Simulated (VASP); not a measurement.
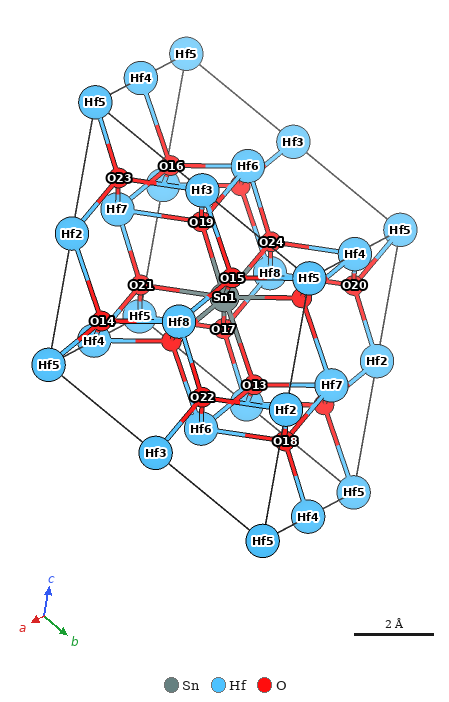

Figure 1. The input geometry (ball-and-stick view of the cell of the calculation, seen slightly off an axis; atoms are numbered from 1 in the order of the input). An atom can appear more than once, as a periodic image.

## Hf$_{7}$SnO$_{16}$: efg calculation (part 1 of 3)

System: Hf$_{7}$SnO$_{16}$ (defect cell, 24 atoms in the cell).
Method: Kohn-Sham DFT of a periodic cell, PBE, VASP PAW PBE potentials, recommended, no spin polarisation (VASP 6.6.1).

The structure derives from a Materials Project entry.

### OSZICAR
```
N       E                     dE             d eps       ncg     rms          rms(c)
DAV:   1     0.188513623559E+04    0.18851E+04   -0.93870E+04  3888   0.186E+03
DAV:   2    -0.137420851447E+02   -0.18989E+04   -0.18030E+04  4392   0.513E+02
DAV:   3    -0.259907287396E+03   -0.24617E+03   -0.24031E+03  4160   0.168E+02
DAV:   4    -0.271699605616E+03   -0.11792E+02   -0.11681E+02  4688   0.399E+01
DAV:   5    -0.272057472358E+03   -0.35787E+00   -0.35675E+00  4792   0.673E+00    0.141E+02
RMM:   6    -0.228262310354E+03    0.43795E+02   -0.18525E+02  4827   0.347E+01    0.105E+02
RMM:   7    -0.232034016029E+03   -0.37717E+01   -0.62225E+01  6151   0.171E+01    0.710E+01
RMM:   8    -0.231778503289E+03    0.25551E+00   -0.28998E+01  4672   0.142E+01    0.183E+01
RMM:   9    -0.230231351169E+03    0.15472E+01   -0.48091E+00  5456   0.736E+00    0.230E+00
RMM:  10    -0.230408843231E+03   -0.17749E+00   -0.20715E+00  5785   0.436E+00    0.465E+00
RMM:  11    -0.230308280968E+03    0.10056E+00   -0.23430E-01  5250   0.191E+00    0.149E+00
RMM:  12    -0.230318208020E+03   -0.99271E-02   -0.16653E-01  5302   0.111E+00    0.118E+00
RMM:  13    -0.230311143566E+03    0.70645E-02   -0.22388E-02  5311   0.526E-01    0.663E-01
RMM:  14    -0.230311925476E+03   -0.78191E-03   -0.13516E-02  5639   0.299E-01    0.218E-01
RMM:  15    -0.230311659695E+03    0.26578E-03   -0.21379E-03  5435   0.151E-01    0.392E-02
RMM:  16    -0.230311707378E+03   -0.47684E-04   -0.49437E-04  6056   0.552E-02    0.736E-02
RMM:  17    -0.230311714249E+03   -0.68704E-05   -0.57927E-05  6231   0.205E-02    0.564E-02
RMM:  18    -0.230311709720E+03    0.45289E-05   -0.11329E-05  5624   0.963E-03    0.387E-02
RMM:  19    -0.230311705837E+03    0.38833E-05   -0.39400E-05  4712   0.148E-02    0.782E-03
RMM:  20    -0.230311706357E+03   -0.52086E-06   -0.60406E-06  6012   0.616E-03    0.166E-02
RMM:  21    -0.230311706112E+03    0.24528E-06   -0.46118E-07  5660   0.234E-03    0.143E-02
RMM:  22    -0.230311705800E+03    0.31171E-06   -0.71710E-07  4849   0.224E-03    0.886E-03
RMM:  23    -0.230311705860E+03   -0.59852E-07   -0.64580E-07  5432   0.195E-03    0.101E-03
RMM:  24    -0.230311705850E+03    0.10044E-07   -0.15505E-07  5388   0.101E-03    0.668E-04
RMM:  25    -0.230311705835E+03    0.15269E-07   -0.92247E-09  2902   0.387E-04    0.336E-04
RMM:  26    -0.230311705836E+03   -0.97498E-09   -0.10418E-08  2861   0.338E-04
   1 F= -.23031171E+03 E0= -.23031171E+03  d E =-.882302E-15
```

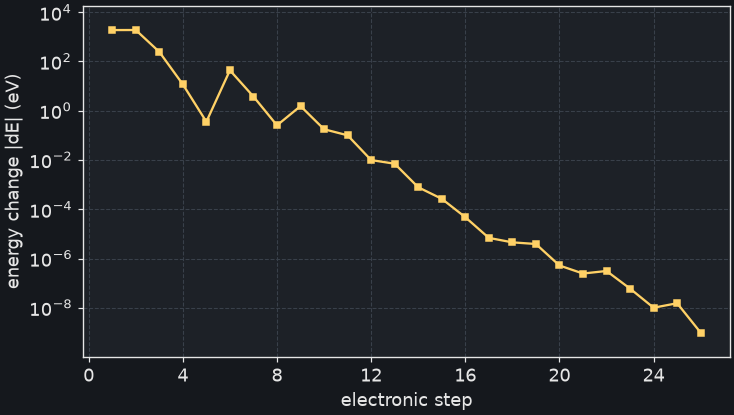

Figure 2. Convergence of the self-consistent field: energy change |dE| against the electronic step. It takes 26 electronic steps. The density is held fixed in the first few steps, and dE rises again when its update begins.

### Parts of OUTCAR
```
SYSTEM = Hf7SnO16
   PREC = Accurate
   ENCUT = 520
   EDIFF = 1E-8
   ISMEAR = -1
   LREAL = Auto
   LASPH = .True.
   NELM = 100
   ISIF = 2
   GGA = PE

 ion  position               nearest neighbor table
   1  0.500  0.500  0.500-   9 2.05  12 2.05  17 2.05  19 2.05  13 2.37  15 2.37  21 2.37  24 2.37
                             3 3.56   4 3.56   4 3.56   3 3.56   7 3.61   8 3.61   6 3.61   7 3.61
   2  0.000  0.000  0.500-  10 2.05  11 2.05  18 2.05  20 2.05  14 2.37  16 2.37  22 2.37  23 2.37
                             3 3.56   4 3.56   3 3.56   4 3.56   7 3.61   8 3.61   5 3.61   8 3.61
   3  0.000  0.500  0.000-  10 2.05  11 2.05  17 2.05  19 2.05  13 2.37  15 2.37  22 2.37  23 2.37
                             1 3.56   2 3.56   2 3.56   1 3.56   7 3.61   8 3.61   8 3.61   5 3.61
   4  0.500  0.000  0.000-   9 2.05  12 2.05  18 2.05  20 2.05  14 2.37  16 2.37  21 2.37  24 2.37
                             1 3.56   2 3.56   1 3.56   2 3.56   7 3.61   8 3.61   7 3.61   6 3.61
   5  0.000  0.000  0.000-  14 2.05  15 2.05  21 2.05  23 2.05  17 2.37  20 2.37  10 2.37  12 2.37
                             7 3.56   8 3.56   8 3.56   7 3.56   1 3.61   2 3.61   2 3.61   3 3.61
   6  0.500  0.500  0.000-  13 2.05  16 2.05  22 2.05  24 2.05  18 2.37  19 2.37   9 2.37  11 2.37
                             7 3.56   8 3.56   7 3.56   8 3.56   1 3.61   2 3.61   1 3.61   4 3.61
   7  0.500  0.000  0.500-  13 2.05  16 2.05  21 2.05  23 2.05  18 2.37  19 2.37  10 2.37  12 2.37
                             5 3.56   6 3.56   6 3.56   5 3.56   1 3.61   2 3.61   4 3.61   1 3.61
   8  0.000  0.500  0.500-  14 2.05  15 2.05  22 2.05  24 2.05  17 2.37  20 2.37   9 2.37  11 2.37
                             5 3.56   6 3.56   5 3.56   6 3.56   1 3.61   2 3.61   3 3.61   2 3.61
   9  0.599  0.349  0.250-   1 2.05   4 2.05   6 2.37   8 2.37
  10  0.099  0.849  0.250-   2 2.05   3 2.05   5 2.37   7 2.37
  11  0.099  0.349  0.750-   2 2.05   3 2.05   6 2.37   8 2.37
  12  0.599  0.849  0.750-   1 2.05   4 2.05   5 2.37   7 2.37
  13  0.401  0.651  0.250-   6 2.05   7 2.05   1 2.37   3 2.37
  14  0.901  0.151  0.250-   5 2.05   8 2.05   2 2.37   4 2.37
  15  0.901  0.651  0.750-   5 2.05   8 2.05   1 2.37   3 2.37
  16  0.401  0.151  0.750-   6 2.05   7 2.05   2 2.37   4 2.37
  17  0.151  0.401  0.250-   1 2.05   3 2.05   5 2.37   8 2.37
  18  0.651  0.901  0.250-   2 2.05   4 2.05   6 2.37   7 2.37
  19  0.651  0.401  0.750-   1 2.05   3 2.05   6 2.37   7 2.37
  20  0.151  0.901  0.750-   2 2.05   4 2.05   5 2.37   8 2.37
  21  0.349  0.099  0.250-   5 2.05   7 2.05   1 2.37   4 2.37
  22  0.849  0.599  0.250-   6 2.05   8 2.05   2 2.37   3 2.37
  23  0.849  0.099  0.750-   5 2.05   7 2.05   2 2.37   3 2.37
  24  0.349  0.599  0.750-   6 2.05   8 2.05   1 2.37   4 2.37

  LATTYP: Found a body centered tetragonal cell.
 ALAT       =     7.1160386600
 C/A-ratio  =     1.4535787275

  Lattice vectors:

 A1 = (  -3.5580193300,   3.5580193300,   5.1718612100)
 A2 = (   3.5580193300,  -3.5580193300,   5.1718612100)
 A3 = (   3.5580193300,   3.5580193300,  -5.1718612100)

Analysis of symmetry for initial positions (statically):
=====================================================================
 Subroutine PRICEL returns:
 Original cell was already a primitive cell.

 Routine SETGRP: Setting up the symmetry group for a
 body centered tetragonal supercell.

 Subroutine GETGRP returns: Found  8 space group operations
 (whereof  2 operations were pure point group operations)
 out of a pool of 16 trial point group operations.

The static configuration has the point symmetry C_2 .
 The point group associated with its full space group is D_2d.

Analysis of symmetry for dynamics (positions and initial velocities):
=====================================================================
 Subroutine PRICEL returns:
 Original cell was already a primitive cell.

 Routine SETGRP: Setting up the symmetry group for a
 body centered tetragonal supercell.

 Subroutine GETGRP returns: Found  8 space group operations
 (whereof  2 operations were pure point group operations)
 out of a pool of 16 trial point group operations.

The dynamic configuration has the point symmetry C_2 .
 The point group associated with its full space group is D_2d.

 Subroutine INISYM returns: Found  8 space group operations
 (whereof  2 operations are pure point group operations),
 and found     1 'primitive' translations

----------------------------------------------------------------------------------------

                                     Primitive cell

  volume of cell :     261.8927

  direct lattice vectors                    reciprocal lattice vectors
    -3.558019330  3.558019330  5.171861210     0.000000000  0.140527623  0.096676995
     3.558019330 -3.558019330  5.171861210     0.140527623  0.000000000  0.096676995
     3.558019330  3.558019330 -5.171861210     0.140527623  0.140527623  0.000000000

  length of vectors
     7.215757166  7.215757166  7.215757166     0.170570965  0.170570965  0.198736071

  position of ions in fractional coordinates (direct lattice)
     0.500000000  0.500000000  0.500000000
     0.000000000  0.000000000  0.500000000
     0.000000000  0.500000000  0.000000000
     0.500000000  0.000000000  0.000000000
     0.000000000  0.000000000  0.000000000
     0.500000000  0.500000000  0.000000000
     0.500000000  0.000000000  0.500000000
     0.000000000  0.500000000  0.500000000
     0.598603940  0.348603940  0.250000000
     0.098603940  0.848603940  0.250000000
     0.098603940  0.348603940  0.750000000
     0.598603940  0.848603940  0.750000000
     0.401396060  0.651396060  0.250000000
     0.901396060  0.151396060  0.250000000
     0.901396060  0.651396060  0.750000000
     0.401396060  0.151396060  0.750000000
     0.151396060  0.401396060  0.250000000
     0.651396060  0.901396060  0.250000000
     0.651396060  0.401396060  0.750000000
     0.151396060  0.901396060  0.750000000
     0.348603940  0.098603940  0.250000000
     0.848603940  0.598603940  0.250000000
     0.848603940  0.098603940  0.750000000
     0.348603940  0.598603940  0.750000000

  ion indices of the primitive-cell ions
   primitive index   ion index
                 1           1
                 2           2
                 3           3
                 4           4
                 5           5
                 6           6
                 7           7
                 8           8
                 9           9
                10          10
                11          11
                12          12
                13          13
                14          14
                15          15
                16          16
                17          17
                18          18
                19          19
                20          20
                21          21
                22          22
                23          23
                24          24

----------------------------------------------------------------------------------------

 KPOINTS: regular mesh

Automatic generation of k-mesh.
 Grid dimensions read from file:
 generate k-points for:    5    5    5

 Generating k-lattice:

  Cartesian coordinates                     Fractional coordinates (reciprocal lattice)
     0.000000000  0.028105525  0.019335399     0.200000000  0.000000000  0.000000000
     0.028105525  0.000000000  0.019335399     0.000000000  0.200000000  0.000000000
     0.028105525  0.028105525  0.000000000     0.000000000  0.000000000  0.200000000

  Length of vectors
     0.034114193  0.034114193  0.039747214

  Shift w.r.t. Gamma in fractional coordinates (k-lattice)
     0.000000000  0.000000000  0.000000000

 Subroutine IBZKPT returns following result:
 ===========================================

 Found     18 irreducible k-points:

 Following reciprocal coordinates:
            Coordinates               Weight
  0.000000  0.000000  0.000000      1.000000
  0.200000 -0.000000  0.000000      8.000000
  0.400000  0.000000  0.000000      8.000000
  0.200000  0.200000  0.000000      8.000000
  0.400000  0.200000  0.000000     16.000000
 -0.400000  0.200000  0.000000     16.000000
 -0.200000  0.200000  0.000000      4.000000
  0.400000  0.400000  0.000000      8.000000
 -0.400000  0.400000  0.000000      4.000000
  0.200000  0.200000  0.200000      8.000000
 -0.200000  0.200000  0.200000      4.000000
 -0.400000  0.400000  0.200000      8.000000
 -0.200000  0.400000  0.200000      8.000000
 -0.400000 -0.400000  0.200000      8.000000
 -0.200000 -0.400000  0.200000      8.000000
 -0.200000 -0.200000  0.200000      2.000000
 -0.400000  0.400000  0.400000      4.000000
 -0.400000 -0.400000  0.400000      2.000000
   k-points           NKPTS =     18   k-points in BZ     NKDIM =     18   number of bands    NBANDS=    108
   number of dos      NEDOS =    301   number of ions     NIONS =     24
   total plane-waves  NPLWV = 157464
   dimension x,y,z NGX =    54 NGY =   54 NGZ =   54
   dimension x,y,z NGXF=   108 NGYF=  108 NGZF=  108
   ions per type =               1   7  16
   NGX,Y,Z   is equivalent  to a cutoff of  12.44, 12.44, 12.44 a.u.
   NGXF,Y,Z  is equivalent  to a cutoff of  24.88, 24.88, 24.88 a.u.
 SYSTEM =  Hf7SnO16
   PREC   = accura    normal or accurate (medium, high low for compatibility)
   ISTART =      0    job   : 0-new  1-cont  2-samecut
   ICHARG =      2    charge: 1-file 2-atom 10-const
   ISPIN  =      1    spin polarized calculation?
   LNONCOLLINEAR =      F non collinear calculations
   LSORBIT =      F    spin-orbit coupling
   LASPH  =      T    aspherical Exc in radial PAW
   ENCUT  =  520.0 eV  38.22 Ry    6.18 a.u.  13.42 13.42 13.42*2*pi/ulx,y,z
   NELM   =    100;   NELMIN=  2; NELMDL= -5     # of ELM steps
   EDIFF  = 0.1E-07   stopping-criterion for ELM
   LREAL  =      T    real-space projection
   EDIFFG = 0.1E-06   stopping-criterion for IOM
   NSW    =      0    number of steps for IOM
   IBRION =     -1    ionic relax: 0-MD 1-quasi-New 2-CG
   NFREE  =      0    steps in history (QN), initial steepest desc. (CG)
   ISIF   =      2    stress and relaxation
   ISYM   =      2    0-nonsym 1-usesym 2-fastsym
   POTIM  = 0.5000    time-step for ionic-motion
   TEBEG  =    0.0;   TEEND  =   0.0 temperature during run
   PSTRESS=    0.0 pullay stress
   NELECT =     180.0000    total number of electrons
   NUPDOWN=      -1.0000    fix difference up-down
   EMIN   =  10.00;   EMAX   =-10.00  energy-range for DOS
   EFERMI =   0.00;   METHOD = LEGACY
   ISMEAR =    -1;   SIGMA  =   0.01  broadening in eV -4-tet -1-fermi 0-gaus
   EFERMI_NEDOS =   21; number of points for ismear=-14 and -15
   IALGO  =     68    algorithm
   IMIX   =      4    mixing-type and parameters
     AMIX     =   0.40;   BMIX     =  1.00
     AMIX_MAG =   1.60;   BMIX_MAG =  1.00
  volume/ion in A,a.u.               =      10.91        73.64
  Fermi-wavevector in a.u.,A,eV,Ry     =   1.444745  2.730172 28.399276  2.087288
  Thomas-Fermi vector in A             =   2.563005
   LORBIT       =      0    0 simple, 1 ext, 2 COOP (PROOUT), +10 PAW based schemes
   GGA     = PE    functional components
   LHFCALC =     F    Hartree Fock is set to
   AEXX    =    0.0000 exact exchange contribution
   IVDW    =     0    specifies the selected vdW correction
   LEPSILON=     F    determine dielectric tensor
   LRPA    =     F    only Hartree local field effects (RPA)
 non-spin polarized calculation
 RMM-DIIS sequential band-by-band and
  energy-cutoff  :      520.00
  volume of cell :      261.89
 maximum number of plane-waves:      7071
 NGX is ok and might be reduce to    54
   NGX = 27   NGY = 27   NGZ = 27

 number of electron     179.9999961 magnetization

 Free energy of the ion-electron system (eV)
  ---------------------------------------------------
  ext. energy  EPLUGINS =         0.00000000
  ---------------------------------------------------
  free energy    TOTEN  =      -230.31170584 eV

  energy without entropy =     -230.31170584  energy(sigma->0) =     -230.31170584

 E-fermi :   4.2971     XC(G=0): -11.8120     alpha+bet :-13.0872

 val. band max:        3.9828451171   @ k =  -0.4000  -0.4000   0.4000
 cond. band min:       7.6092735348   @ k =   0.0000   0.0000   0.0000
 fundamental gap:      3.6264284177
 Fermi energy:         4.2971145425
```

The VASP run behind this (24 atoms in its input) took 22 min of wall time on one MPI rank of AMD EPYC 9R45 (Zen 5). The command was `mpirun -np 1 vasp_std > vasp.out`. The host was shared, so the time is rough.
